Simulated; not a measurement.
Single-point calculation of WS$_{2}$

System: WS$_{2}$ (P-6m2, 3 atoms in the cell).
Method: DFT PBEsol+D3(BJ), scalar-relativistic, plane waves, PAW, no spin polarisation.

The structure derives from a Materials Project entry. It belongs to a series of runs on one base structure; here: strain +0.050 along x and y, -0.025 along z, atoms carried along. Figures and captions count atoms from 1; the log counts them from 0 in places.

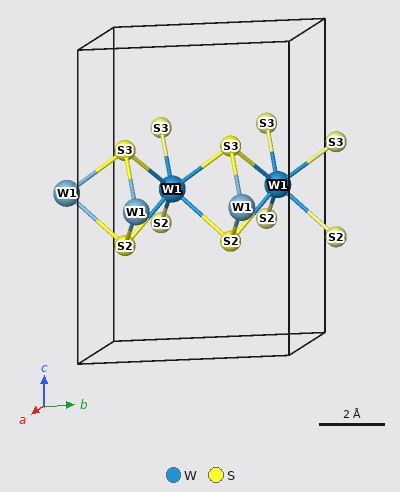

The structure (ball-and-stick view of the 1 × 2 repeat of the cell, with the vacuum cut short, seen slightly off an axis; neighbours outside the cell are drawn fainter; atoms are numbered from 1 in the order of the input). An atom can appear more than once, as a periodic image. Near neighbours in the periodic cell (some may lie outside the picture): W has 6 S at 2.46 Å; S has 3 W at 2.46 Å.

The input:
```yaml
crystal:
  lattice:
    - [3.3426921729, 0.0, 0.0]
    - [-1.6713460865, 2.8948563388, 0.0]
    - [0.0, 0.0, 16.5268134428]
  atoms:
    - { symbol: W, position: [0.3333333333, 0.6666666667, 0.0] }
    - { symbol: S, position: [0.6666666667, 0.3333333333, 0.90799949] }
    - { symbol: S, position: [0.6666666667, 0.3333333333, 0.09200051] }
basis:
  ecutwfc: 420
kpoints:
  mp_grid: { grid: [12, 12, 2] }
hamiltonian:
  xc: pbesol
  dispersion: d3bj
scf:
  occupations: { method: gaussian, width: 0.05 }
output:
  forces: true
  stress: true
  eigenvalues: true
  write_density: true
  write_potential: true
  elf: true
  volumetric_format: npy
```

Machine: 1 thread of Arm Neoverse V1, 24 GiB of memory available, shared host.

Command:
```bash
dft run input.yaml --threads 1 --pin off --max-ram 2560MiB --backend cpu --events-out ev --progress --plain --runs-dir out
```

Output:
```
Engine: dft, aarch64-unknown-linux-gnu
Pseudopotentials: kind: paw
Pseudopotential: W, paw, valence charge 14, recommended cutoff 420 eV (normal), W.paw
Pseudopotential: S, paw, valence charge 6, recommended cutoff 420 eV (normal), S.paw
Functional definition: PBEsol
  exchange = pbesol_x
  correlation = pbesol_c
Crystal: 3 atoms, lattice volume = 159.924 Å³
Basis set: ecut = 420 eV, 3163 PW (Γ), exchange–correlation on 48×48×240 points (8 copies of the dense FFT grid, shifted against one another)
Bands: 17, of which v1, the nominal top of the filled ones, is band 13 counted from 1 (12 counted from 0)
Symmetry: 12 space group operations
Space group: P-6m2 (ITA 187), of the structure as read, at distance tolerance 5.4e-5 Å
k-points: 38 of 288 (time reversal used)
Non-local potential: W, projectors of the file, l = 0: 3, l = 1: 2, l = 2: 2, l = 3: 1
Non-local potential: S, projectors of the file, l = 0: 2, l = 1: 2, l = 2: 2
PAW form: soft (Blöchl's): semilocal exchange-correlation on the pseudo side does not see the compensation charge
PAW frozen core: W, regenerated for the run's functional, and the local potential with it (the file was generated under x = pbe(κ = 0.804, μ = 0.2195149727645171), c = pbe(β = 0.06672455060314922))
PAW frozen core: S, regenerated for the run's functional, and the local potential with it (the file was generated under x = pbe(κ = 0.804, μ = 0.2195149727645171), c = pbe(β = 0.06672455060314922))
PAW one-centre angular grid: W, 590 points (default); XC on 64 Gauss nodes
PAW one-centre angular grid: S, 110 points (default); XC on 64 Gauss nodes
Initial density: superposition of atomic densities (neutral atoms: chi_scale 0, normalization atom), corrected by the library's trained network
Initial wavefunctions: pseudopotential atomic-orbital guess
Functional: x = pbesol(κ = 0.804, μ = 0.12345679012345678), c = pbesol(β = 0.046)
SCF iter   1: F=—  HF=-12029.371020 eV  |F-HF|=—  |Δ(HF+E_count)|=         —  Δρ=5.05e-3  dr2=7.50e-2  ethr=1.77e-3  ⟨swp⟩=8.8  Hψ=4358  notcnv=0
preconditioner: auto → none  [insulator: Δε(μ)=0.665 eV  Ē_g=8.174 eV  σ=0.050 eV  W_gap=1.00  n_scr=10 (ndim 8)  ℏωp=12.5 eV  f_vac=0.608  D(μ)=0.00/eV (n_scr^D=0)  ε∞_Penn≈3.3]
SCF iter   2: F=—  HF=-12029.399875 eV  |F-HF|=—  |Δ(HF+E_count)|=   2.89e-2  Δρ=6.31e-3  dr2=2.12e-1  ethr=2.88e-4  ⟨swp⟩=3.0  Hψ=1522  notcnv=0  recentre
SCF iter   3: F=—  HF=-12029.364516 eV  |F-HF|=—  |Δ(HF+E_count)|=   3.54e-2  Δρ=2.07e-3  dr2=5.19e-3  ethr=2.88e-4  ⟨swp⟩=3.0  Hψ=1192  notcnv=0
SCF iter   4: F=—  HF=-12029.367741 eV  |F-HF|=—  |Δ(HF+E_count)|=   3.23e-3  Δρ=3.74e-4  dr2=1.22e-4  ethr=1.99e-5  ⟨swp⟩=2.4  Hψ=1244  notcnv=0
SCF iter   5: F=—  HF=-12029.367852 eV  |F-HF|=—  |Δ(HF+E_count)|=   1.11e-4  Δρ=1.20e-4  dr2=8.93e-6  ethr=4.67e-7  ⟨swp⟩=2.4  Hψ=1070  notcnv=0
SCF iter   6: F=—  HF=-12029.367816 eV  |F-HF|=—  |Δ(HF+E_count)|=   3.61e-5  Δρ=2.21e-5  dr2=6.82e-7  ethr=3.44e-8  ⟨swp⟩=2.4  Hψ=1202  notcnv=0
SCF iter   7: F=-12029.367816 eV  HF=-12029.367816 eV  |F-HF|=3.24e-9  |Δ(HF+E_count)|=   4.79e-8  Δρ=4.02e-6  dr2=2.41e-8  ethr=3.85e-10  ⟨swp⟩=14.1  Hψ=6162  notcnv=0
SCF 1 converged in 7 iterations: F = -12029.367816 eV  dr2 = 2.41e-8
  greatest PAW one-centre occupation: 1.000 electrons in one spin orbital (limit 2), on the W atom at site 0 (counted from 0), in its partial waves of l = 0
WARN: The output density's exchange-correlation potential varies sharply where the density is thin. Do not read a vacuum level from v_tot or v_xc, or from such a field of the output density. On a cell that repeats whose density bears no net charge and no dipole along the vacuum's axis use v_es (v_loc + v_h of the components); under efield.dipole_correction with no amplitude use v_es + v_field, which holds any external_charges[].barrier, or the levels of the report's work_function block, which leave it out; under a non-zero efield.amplitude the vacuum is tilted and has no level; on a cell that repeats and bears such a dipole with no correction it is tilted too, and efield.dipole_correction with no amplitude gives each side of its ramp a level where efield: is served; in a cell that repeats whose density bears a net charge (total_charge, or a fill off its count) it is curved and has none; of a slab under crystal.periodic whose density bears no net charge use v_es, which has a level on each side, short of where the two are joined; of another it falls or rises all the way out and has none; of a slab beside external_charges read slab_vacuum_level instead, which it has where they leave it neutral. The grid or the basis barely resolves most such structure, and the values can differ between equally converged runs; as a rule a tighter scf.convergence.dr2_threshold does not remove it. Where the density itself ripples (under the LDA too) a higher basis.ecutwfc lessens it. The files hold the spikes' plane waves up to the density's cutoff. Files: v_tot_of_output_density and the like, and their columns of v_z.tsv (output.write_potential); v_xc_of_output_density and the like, and their columns of v_comp_z.tsv (output.write_potential_components). Measured: with its Gaussian average of σ = 0.25 Å subtracted twice, the exchange-correlation potential is over 0.1 eV at 28 of the grid points where the equally averaged density (valence and model cores) is under 1e-3 e/Å³, and 0.150 eV at the most among them, at an averaged density of 1.4e-8 e/Å³. See output.write_potential in the manual, Limitations
SCF converged after 7 iterations
Free energy (F): -12029.367816 eV
Harris-Foulkes:  -12029.367816 eV  (|F-HF|=3.24e-9)
Internal energy: -12029.367816 eV  (E = F + TS)
E sigma→0 (E₀):  -12029.367816 eV
Fermi energy:    0.535728 eV
--- Per-component energies (eV) ---
  E_band       = -478.520793
  E_kinetic    = 659.147028
  E_local      = -11120.732003  (includes V_loc(G=0)·N_el)
  E_nonlocal   = 60.119360
  E_hartree    = 5235.322530
  E_xc         = -455.420154
  E_vxc        = -410.678311  (∫ρ·V_xc dr)
  E_paw        = -9604.130935  (= ΣΔE_a)
  E_vpaw       = -137.013042  (= ΣTr[D̂ρ^β])
  E_aug_tail   = -0.000061  (compensation charges beyond the density's cutoff)
  E_ewald      = 3196.647257
  E_disp       = -0.666527  (pairwise vdW)
  E_core_change = 0.345691  (= ΣΔE_core)
  E_smearing   = -0.000000  (= −TS)
  E_closure    = -0.000000  (closes the sum)
  Σ components = -12029.367816   (vs F -12029.367816, Δ=0.00e0)
--- Forces (eV/Å), atoms counted from 1 ---
  atom   1  W      0.00000000     0.00000000    -0.00000000
  atom   2  S      0.00000000    -0.00000000     0.41221013
  atom   3  S      0.00000000    -0.00000000    -0.41221013
  max |Σ_I F_I| component: 4.16e-17 eV/Å
--- Stress (GPa, compression-positive) ---
       -6.597717       0.000000      -0.000000
        0.000000      -6.597717       0.000000
       -0.000000       0.000000      -1.270563
  P = ⅓ Tr σ = -4.8220 GPa (-48.220 kbar)
--- Band table (eV; the first three rows and the last of 38) ---
  k-point 0: bands = ["-74.3713", "-38.5440", "-38.5267", "-38.5267", "-14.5780", "-12.8882", "-6.0824", "-3.3797", "-3.3797", "-2.1847", "-2.1847", "-1.7982", "0.1712", "2.2733", "2.2733", "2.5884", "2.5884"]
  k-point 1: bands = ["-74.3713", "-38.5440", "-38.5267", "-38.5267", "-14.5780", "-12.8882", "-6.0824", "-3.3797", "-3.3797", "-2.1847", "-2.1847", "-1.7982", "0.1712", "2.2733", "2.2733", "2.5884", "2.5884"]
  k-point 2: bands = ["-74.3707", "-38.5417", "-38.5402", "-38.5299", "-14.4838", "-12.8585", "-5.9707", "-3.6326", "-3.2862", "-2.5961", "-2.3317", "-1.5328", "0.0552", "2.1840", "2.4209", "2.4668", "2.4931"]
  k-point 37: bands = ["-74.3622", "-38.6769", "-38.6535", "-38.5044", "-12.6661", "-12.2718", "-5.5835", "-5.3242", "-4.4752", "-4.0558", "-3.2073", "-2.1985", "-0.3722", "0.9026", "3.3117", "3.3829", "4.4692"]
```

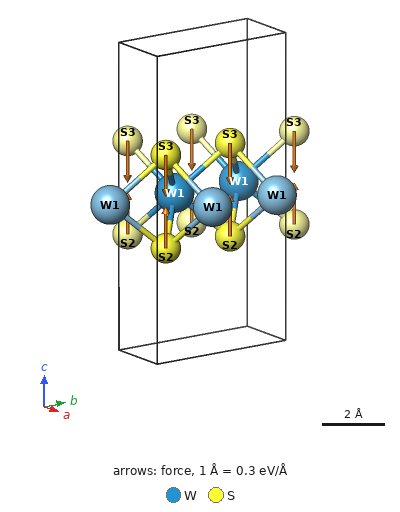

Forces on the atoms as orange arrows (ball-and-stick view of the 1 × 2 repeat of the cell, with the vacuum cut short, seen slightly off an axis; neighbours outside the cell are drawn fainter; atoms are numbered from 1 in the order of the input). The largest act on S2, S3 (0.41 eV/Å). The geometry is not a stationary point of this energy.

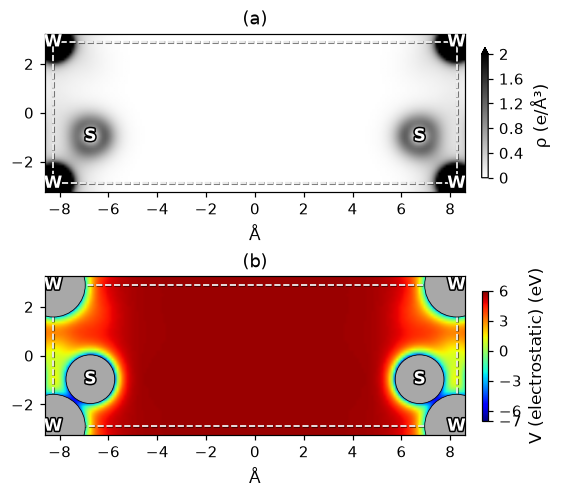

(a) valence charge density (pseudo); (b) electrostatic potential energy of an electron on the (110) plane of the conventional cell. Grey discs, where drawn, cover atomic cores. The section cuts through W and S sites. W–S (2.46 Å): ρ at the midpoint is about 0.58 e/Å³. The density dies away to nearly zero in the voids. Outside the cores the potential energy rises away from the atoms and is highest about 2.5 Å from the nearest atoms; outside the discs it spans about 12 eV, and its zero is arbitrary. Core electrons are frozen (PAW), so the fields are smoothed inside the atomic spheres.

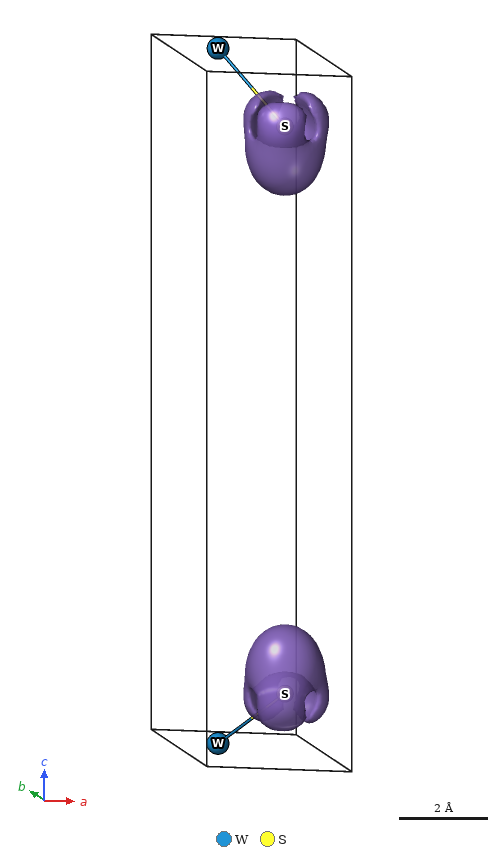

Isosurface of the electron localisation function at 0.8 (purple), seen slightly off an axis. Only the valence region is drawn (cores and ρ < 0.01 e/Å³ removed). Sticks mark near contacts. The outline is the cell set on symmetry axes. Values along the shortest contacts: W–S (2.46 Å): the ELF is about 0.50 at the midpoint.

Key numbers:

| quantity | value |
| --- | --- |
| outcome | converged |
| space group (tolerance 0.01 Å) | P-6m2 (187) |
| electrons treated | 26 |
| free energy | −12029.3678 eV |
| Fermi energy | 0.536 eV |
| gap on the k-point mesh | 0.73 eV |
| pressure | −4.82 GPa |
| largest force (length of the vector) | 0.412 eV/Å |
| wall time | 12 s |
| peak memory | 0.38 GiB |

Notes:

The program warns: the exchange-correlation potential is rough where the density is thin. Spin–orbit coupling is left out, which matters for W.
